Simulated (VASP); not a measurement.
# Bi2Te3 (Tellurobismuthite): cell size against the level of theory

How close do the usual functionals, with and without dispersion, come to the cell of Bi2Te3 (Tellurobismuthite)? The levels: LDA, PBEsol, PBE, r2SCAN, PBE + D3(BJ), r2SCAN + rVV10, optB86b-vdW and PBE + D4. LASPH is on for some levels and off for others; the table marks which. The start is a cell from a database of measured crystal structures.

Program: VASP 6.6.1. Level of theory: LDA; plane waves and PAW (Bi_d, Te), in the first sound run; inputs show where later runs differ. Results are calculated unless marked as measured.

**Measured values to reproduce.**

For Bi2Te3, rhombohedral tetradymite-type layered structure (powder from self-flux grown single crystal, 300 K), “Unexplored photoluminescence from bulk and mechanically exfoliated few layers of Bi2Te3” (2018, pmc:6004008) gives, by powder XRD, Rietveld refinement: lattice constant a (a, hexagonal setting) 4.3866 ± 0.0002 Å [measurement temperature not stated; room temperature presumed]; lattice constant c (c, hexagonal setting) 30.4978 ± 0.0013 Å [measurement temperature not stated; room temperature presumed].

### Step 1. Starting point

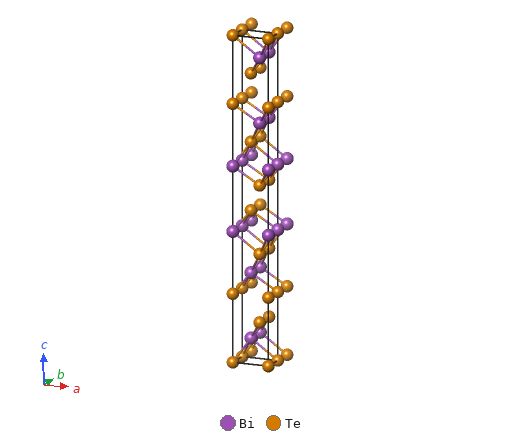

The cell as given, slightly off an axis (bismuth purple, tellurium orange). 1×2×1 cells are drawn. This picture shows the conventional cell, with its axes. Bonds to atoms that aren't drawn are left out. Some periodic images of atoms are drawn too.

Structure file:

```cif
data_structure
_symmetry_space_group_name_H-M 'R-3m:H'
_symmetry_Int_Tables_number 166
_cell_length_a 4.3860
_cell_length_b 4.3860
_cell_length_c 30.4970
_cell_angle_alpha 90.000
_cell_angle_beta 90.000
_cell_angle_gamma 120.000
_cell_volume 508.07
loop_
_atom_site_label
_atom_site_type_symbol
_atom_site_symmetry_multiplicity
_atom_site_Wyckoff_symbol
_atom_site_fract_x
_atom_site_fract_y
_atom_site_fract_z
_atom_site_occupancy
Bi1 Bi 6 c 0.33333 0.66667 0.06667 1
Te1 Te 3 a 0.00000 0.00000 0.00000 1
Te2 Te 6 c 0.00000 0.00000 0.20950 1
```

### Step 2. Relaxation with LDA

Properties are meant for the cell that this level of theory prefers, so cell and atoms are relaxed first (ISIF = 3) until forces and stress are small; EDIFFG sets the threshold. LDA, the lowest rung, knows the local density alone.

INCAR

```
SYSTEM = Bi2Te3
PREC = Accurate
ENCUT = 520
EDIFF = 1E-06
NELM = 100
ISMEAR = -1
SIGMA = 0.05
LREAL = .FALSE.
ALGO = Normal
GGA = CA
NBANDS = 30
LORBIT = 11
LWAVE = .FALSE.
LCHARG = .FALSE.
KPAR = 4
IBRION = 2
NSW = 60
ISIF = 3
EDIFFG = -0.01
```

POSCAR

```
Bi2Te3
1.0
   -4.3860000000      0.0000000000      0.0000000000
    2.1930000000     -3.7983874210      0.0000000000
    2.1930000000      1.2661291403     10.1656666667
Bi Te
2 3
Direct
    0.8000000000      0.4000000000      0.2000000000
    0.2000000000      0.6000000000      0.8000000000
    0.0000000000      0.0000000000      0.0000000000
    0.4190000000      0.2095000000      0.6285000000
    0.5810000000      0.7905000000      0.3715000000
```

KPOINTS

```
Automatic mesh
0
Gamma
7 7 7
0 0 0
```

PAW data sets: Bi_d and Te (PBE family, release 64).

Run with:

```
> mpirun -np 4 vasp_std
```

Log:

```text
[banner, memory and clock lines left out]
running    4 mpi-ranks, on    1 nodes
 distrk:  each k-point on    1 cores,    4 groups
 distr:  one band on    1 cores,    1 groups

 POSCAR found type information on POSCAR BiTe
 POSCAR found :  2 types and       5 ions
|                                                                             |
|               ----> ADVICE to this user running VASP <----                  |
|                                                                             |
|     You enforced a specific xc type in the INCAR file but a different       |
|     [... a line on the potential file left out ...]
|     I HOPE YOU KNOW WHAT YOU ARE DOING!                                     |
|                                                                             |

 LDA part: xc-table for (Slater(with rela. corr.)+CA(PZ))
 , standard interpolation
 POSCAR, INCAR and KPOINTS ok, starting setup
 FFT: planning ... GRIDC
 FFT: planning ... GRID_SOFT
 FFT: planning ... GRID
 WAVECAR not read
 entering main loop
       N       E                     dE             d eps       ncg     rms          rms(c)
DAV:   1     0.433810201118E+03    0.43381E+03   -0.21728E+04  2640   0.154E+03
DAV:   2     0.253497974772E+02   -0.40846E+03   -0.39554E+03  2822   0.390E+02
DAV:   3    -0.200407140754E+02   -0.45391E+02   -0.43395E+02  3420   0.143E+02
DAV:   4    -0.219276486575E+02   -0.18869E+01   -0.18707E+01  3020   0.306E+01
DAV:   5    -0.220189906664E+02   -0.91342E-01   -0.91308E-01  3710   0.686E+00    0.746E+00
DAV:   6    -0.216752243872E+02    0.34377E+00   -0.56055E-01  3410   0.631E+00    0.571E+00
DAV:   7    -0.216708123808E+02    0.44120E-02   -0.24800E-01  2992   0.261E+00    0.121E+00
DAV:   8    -0.216697084964E+02    0.11039E-02   -0.29101E-02  2946   0.973E-01    0.533E-01
DAV:   9    -0.216690211095E+02    0.68739E-03   -0.32131E-03  3286   0.432E-01    0.295E-01
DAV:  10    -0.216690387815E+02   -0.17672E-04   -0.91213E-04  2946   0.191E-01    0.673E-02
DAV:  11    -0.216690395951E+02   -0.81362E-06   -0.53856E-05  3234   0.496E-02    0.347E-02
DAV:  12    -0.216690413583E+02   -0.17632E-05   -0.12791E-05  2872   0.178E-02    0.187E-02
DAV:  13    -0.216690412862E+02    0.72118E-07   -0.19836E-06  2306   0.816E-03
   1 F= -.21669041E+02 E0= -.21668893E+02  d E =-.216690E+02
 curvature:   0.00 expect dE= 0.000E+00 dE for cont linesearch  0.000E+00
 trial: gam= 0.00000 g(F)=  0.207E-02 g(S)=  0.782E-01 ort = 0.000E+00 (trialstep = 0.100E+01)
 search vector abs. value=  0.803E-01
 bond charge predicted
       N       E                     dE             d eps       ncg     rms          rms(c)
DAV:   1    -0.225965051859E+02   -0.92746E+00   -0.25593E+01  3364   0.534E+01    0.546E+00
DAV:   2    -0.218339250958E+02    0.76258E+00   -0.16233E+00  3298   0.150E+01    0.213E+00
DAV:   3    -0.216810060245E+02    0.15292E+00   -0.50135E-01  3358   0.759E+00    0.390E-01
DAV:   4    -0.216797233784E+02    0.12826E-02   -0.27226E-02  3984   0.126E+00    0.349E-01
DAV:   5    -0.216798627738E+02   -0.13940E-03   -0.16140E-03  3418   0.308E-01    0.185E-01
DAV:   6    -0.216798877768E+02   -0.25003E-04   -0.49897E-04  3814   0.153E-01    0.480E-02
DAV:   7    -0.216798847708E+02    0.30060E-05   -0.23777E-05  3100   0.442E-02    0.186E-02
DAV:   8    -0.216798846474E+02    0.12339E-06   -0.33068E-06  2474   0.119E-02
   2 F= -.21679885E+02 E0= -.21679697E+02  d E =-.108434E-01
[... from here on, the cycles between the ionic steps are left out ...]
   3 F= -.21692727E+02 E0= -.21692557E+02  d E =-.236854E-01
   4 F= -.21692719E+02 E0= -.21692548E+02  d E =-.236778E-01
   5 F= -.21693591E+02 E0= -.21693417E+02  d E =-.871524E-03
   6 F= -.21694225E+02 E0= -.21694045E+02  d E =-.150563E-02
   7 F= -.21694518E+02 E0= -.21694335E+02  d E =-.293548E-03
   8 F= -.21694738E+02 E0= -.21694546E+02  d E =-.513026E-03
   9 F= -.21694886E+02 E0= -.21694693E+02  d E =-.148738E-03
  10 F= -.21695065E+02 E0= -.21694864E+02  d E =-.327527E-03
  11 F= -.21695064E+02 E0= -.21694864E+02  d E =-.326507E-03
  12 F= -.21695133E+02 E0= -.21694933E+02  d E =-.683062E-04
  13 F= -.21695273E+02 E0= -.21695075E+02  d E =-.208621E-03
  14 F= -.21695264E+02 E0= -.21695070E+02  d E =-.199909E-03
 curvature:   0.08 expect dE= 0.772E-05 dE for cont linesearch  0.899E-06
 ZBRENT: bracketing found
 ZBRENT: interpolating
 opt :   3.2835  next Energy=   -21.695314 (dE=-0.249E-03)
 bond charge predicted
       N       E                     dE             d eps       ncg     rms          rms(c)
DAV:   1    -0.216950629621E+02    0.20106E-03   -0.78125E-02  2802   0.145E+00    0.487E-02
DAV:   2    -0.216953445507E+02   -0.28159E-03   -0.33510E-03  3856   0.390E-01    0.368E-02
DAV:   3    -0.216953267615E+02    0.17789E-04   -0.68017E-05  3062   0.751E-02    0.294E-02
DAV:   4    -0.216953192903E+02    0.74712E-05   -0.17022E-05  3406   0.393E-02    0.160E-02
DAV:   5    -0.216953170188E+02    0.22715E-05   -0.83102E-06  2440   0.322E-02    0.373E-03
DAV:   6    -0.216953170742E+02   -0.55342E-07   -0.10666E-06  1392   0.951E-03
  15 F= -.21695317E+02 E0= -.21695121E+02  d E =-.252821E-03
 curvature:  -4.14 expect dE=-0.106E-03 dE for cont linesearch -0.224E-06
 trial: gam= 0.19475 g(F)=  0.378E-05 g(S)=  0.218E-04 ort =-0.474E-05 (trialstep = 0.103E+01)
 search vector abs. value=  0.395E-04
 reached required accuracy - stopping structural energy minimisation
```

Run time: 6.2 min. Hardware: 4 MPI ranks of Intel Xeon Platinum 8259CL at 2.50GHz (Skylake/Cascade Lake), shared host; peak memory 1.6 GiB; 25 min of CPU time.

The logs omit lines about the potential files and the build; timing stands in the text.

Parts of OUTCAR (step 2):

```text
ion  position               nearest neighbor table
   1  0.800  0.400  0.200-   5 3.07   5 3.07   5 3.07   3 3.25   3 3.25   3 3.25
   2  0.200  0.600  0.800-   4 3.07   4 3.07   4 3.07   3 3.25   3 3.25   3 3.25
   3  0.000  0.000  0.000-   2 3.25   1 3.25   1 3.25   2 3.25   1 3.25   2 3.25
   4  0.419  0.209  0.629-   2 3.07   2 3.07   2 3.07   5 3.64   5 3.64   5 3.64
   5  0.581  0.791  0.371-   1 3.07   1 3.07   1 3.07   4 3.64   4 3.64   4 3.64

  LATTYP: Found a trigonal (rhomboedric) cell.
 ALAT       =    10.4763118882
 COS(alpha) =     0.9123624111

 Subroutine GETGRP returns: Found 12 space group operations
 (whereof 12 operations were pure point group operations)

The static configuration has the point symmetry D_3d.

 Found     44 irreducible k-points:

   k-points           NKPTS =     44   k-points in BZ     NKDIM =     44   number of bands    NBANDS=     30

   dimension x,y,z NGX =    36 NGY =   36 NGZ =   80
   dimension x,y,z NGXF=    72 NGYF=   72 NGZF=  160

   ENCUT  =  520.0 eV  38.22 Ry    6.18 a.u.   8.16  8.16 19.48*2*pi/ulx,y,z

   NELECT =      48.0000    total number of electrons

 k-points in reciprocal lattice and weights: Automatic mesh
   0.00000000  0.00000000  0.00000000       0.003
   0.14285714  0.00000000  0.00000000       0.017
   0.28571429 -0.00000000  0.00000000       0.017
   0.42857143  0.00000000  0.00000000       0.017
   0.00000000  0.14285714  0.00000000       0.017
   0.14285714  0.14285714  0.00000000       0.035
   0.28571429  0.14285714  0.00000000       0.035
   0.42857143  0.14285714  0.00000000       0.017
   0.00000000  0.28571429  0.00000000       0.017
[...]
0.00000000  0.00000000  0.42857143       0.006
   0.14285714  0.00000000  0.42857143       0.017

 average (electrostatic) potential at core
       1-104.7000       2-104.7000       3 -87.5218       4 -87.7110       5 -87.7110

 E-fermi :   6.4306

 k-point     1 :       0.0000    0.0000    0.0000
  band No.  band energies     occupation
    ...
     20       4.4993      2.00000
     21       4.4993      2.00000
     22       5.4194      2.00000
     23       5.4194      2.00000
     24       6.3590      1.61479
     25       6.4964      0.42295
     26       6.8588      0.00038
     27       6.8588      0.00038
     28       8.2576      0.00000
     29       8.4502      0.00000
    ...

 k-point     2 :       0.1429    0.0000    0.0000
  band No.  band energies     occupation
    ...
     20       4.6567      2.00000
     21       4.7253      2.00000
     22       5.1111      2.00000
     23       5.4193      2.00000
     24       5.8922      1.99996
     25       7.2750      0.00000
     26       7.4642      0.00000
     27       7.4827      0.00000
     28       8.3761      0.00000
     29       8.5495      0.00000
    ...

 k-point     3 :       0.2857   -0.0000    0.0000
  band No.  band energies     occupation
    ...
     20       4.1500      2.00000
     21       4.2167      2.00000
     22       4.7146      2.00000
     23       4.8259      2.00000
     24       4.8829      2.00000
     25       7.9213      0.00000
     26       8.1949      0.00000
     27       8.7092      0.00000
     28       8.7897      0.00000
     29       8.9730      0.00000
    ...

  Total       -0.0302860     -0.0302860     -0.0206360      0.0000000      0.0000000     -0.0000000
  in kB       -0.2957884     -0.2957884     -0.2015414      0.0000000      0.0000000     -0.0000000
  external PRESSURE =      -0.2643727 kB  Pullay stress =       0.0000000 kB

  energy-cutoff  :      520.00
  volume of cell :      164.05
      direct lattice vectors                 reciprocal lattice vectors
    -4.361568252  0.000000000  0.000000000    -0.229275330 -0.132372173  0.066950431
     2.180784126 -3.777228906 -0.000000000    -0.000000000 -0.264744347  0.033475215
     2.180784126  1.259076302  9.957615792     0.000000000 -0.000000000  0.100425646

 POSITION                                       TOTAL-FORCE (eV/Angst)
 -----------------------------------------------------------------------------------
     -2.18078     -1.25908      2.00196         0.000000      0.000000     -0.006186
      2.18078     -1.25908      7.95565        -0.000000     -0.000000      0.006186
     -0.00000      0.00000      0.00000        -0.000000     -0.000000     -0.000000
      0.00000     -0.00000      6.23443        -0.000000      0.000000     -0.000935
     -0.00000     -2.51815      3.72318        -0.000000     -0.000000      0.000935
 -----------------------------------------------------------------------------------
    total drift:                               -0.000000      0.000000      0.000000

  FREE ENERGIE OF THE ION-ELECTRON SYSTEM (eV)
  ---------------------------------------------------
  free  energy   TOTEN  =       -21.6953170742 eV

  energy  without entropy=      -21.6949254509  energy(sigma->0) =      -21.69512126

 reached required accuracy - stopping structural energy minimisation

 total charge
# of ion       s       p       d       tot
------------------------------------------
    1        1.593   1.169   9.953  12.716
    2        1.593   1.169   9.953  12.716
    3        1.397   1.970   0.025   3.391
    4        1.418   1.905   0.028   3.351
    5        1.418   1.905   0.028   3.351
--------------------------------------------------
tot          7.418   8.118  19.988  35.524

[... 3 further parts left out ...]
```

The gap is read on the k-mesh alone, so it is an upper bound where the band edges lie off the mesh. The PAW data sets were made with PBE, though LDA sets exist; this is a small mismatch. The run keeps the 12 symmetry operations of its start, so it cannot find a distortion of lower symmetry.

Step by step:

| step | energy less that of the first step (eV) | largest force (eV/Å) | pressure (GPa) | volume (Å³) |
| --- | --- | --- | --- | --- |
| 1 | 0.0000 | 0.1373 | -1.54 | 169.36 |
| 2 | -0.0108 | 0.2310 | 1.24 | 161.50 |
| 3 | -0.0237 | 0.0694 | -0.02 | 164.75 |
| 4 | -0.0237 | 0.0739 | 0.00 | 164.66 |
| 5 | -0.0246 | 0.0550 | 0.02 | 164.51 |
| 6 | -0.0252 | 0.0410 | 0.03 | 164.24 |
| 7 | -0.0255 | 0.0356 | -0.02 | 164.38 |
| 8 | -0.0257 | 0.0255 | -0.12 | 164.63 |
| 9 | -0.0258 | 0.0175 | -0.10 | 164.51 |
| 10 | -0.0260 | 0.0302 | 0.04 | 164.14 |
| 11 | -0.0260 | 0.0285 | 0.02 | 164.20 |
| 12 | -0.0261 | 0.0247 | -0.02 | 164.18 |
| 13 | -0.0262 | 0.0133 | -0.02 | 164.11 |
| 14 | -0.0262 | 0.0104 | -0.05 | 163.98 |
| 15 | -0.0263 | 0.0062 | -0.03 | 164.05 |

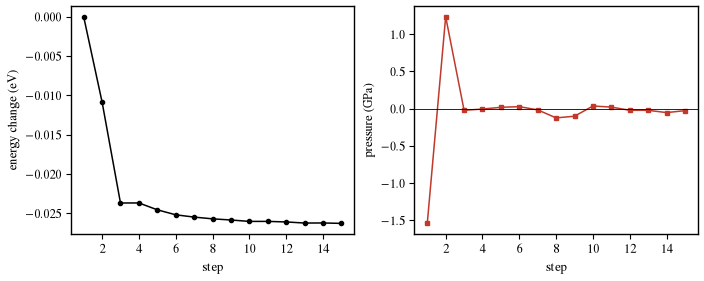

Energy and pressure along the relaxation.

| conventional cell, symmetrised | before | after | change |
| --- | --- | --- | --- |
| a (Å) | 4.386 | 4.362 | -0.6 % |
| b (Å) | 4.386 | 4.362 | -0.6 % |
| c (Å) | 30.497 | 29.873 | -2.0 % |
| volume (Å³/atom) | 33.87 | 32.81 | -3.1 % |

The atoms that moved most (Å, as changes of fractional coordinates times the final cell):

| atom | dx | dy | dz | length |
| --- | --- | --- | --- | --- |
| Te4 | 0.000 | 0.000 | -0.024 | 0.024 |
| Te5 | 0.000 | 0.000 | 0.024 | 0.024 |
| Bi2 | 0.000 | 0.000 | -0.010 | 0.010 |
| Bi1 | 0.000 | 0.000 | 0.010 | 0.010 |

Final coordinates:

```xyz
5
Lattice="-4.3616 0.0000 0.0000 2.1808 -3.7772 0.0000 2.1808 1.2591 9.9576" Properties=species:S:1:pos:R:3 pbc="T T T"
Bi   -2.1808   -1.2591    2.0020
Bi    2.1808   -1.2591    7.9557
Te    0.0000    0.0000    0.0000
Te    0.0000    0.0000    6.2344
Te    0.0000   -2.5182    3.7232
```

Numbers from this step:

- electrons: 48
- bands: 30
- irreducible k-points: 44
- symmetry operations: 12
- free energy (TOTEN): -21.70 eV
- energy at zero smearing: -21.70 eV
- Fermi energy: 6.431 eV
- pressure: -0.02644 GPa
- metallic: no
- valence top at k: 0, 0, 0
- conduction bottom at k: 0, 0, 0
- least direct gap at k: 0, 0, 0
- SCF cycles over all ionic steps: 93
- gap on the k-mesh: 0.1374 eV
- least direct gap on the k-mesh: 0.1374 eV

It ends with a largest force of 0.006 eV/Å and a pressure of -0.03 GPa. The volume lies -3.1 % from that of the database's start, which holds the thermal and zero-point expansion of its experiment. LDA is known to overbind. The conventional cell has a = 4.362 and c = 29.873 Å.

[end of part 1 of 4]

[Lines on the potential files, build, host, timing and source positions are cut from VASP's logs without a mark.]

[Logs are printed without paths, hosts, clocks, repeated set-up lines and the standing remarks that a program may print on its own settings, such as how far it seeks lower states.]

[Hosts, paths, dates, database ids (printed as entryN), source tags and the programs' standing remarks are cut or masked in the printed files.]

[A measured line is paired with the nearest computed mode of its activity, which favours agreement.]

[In band tables of VASP the shares of atoms and orbitals are scaled to a sum of 1 inside the atoms' spheres.]
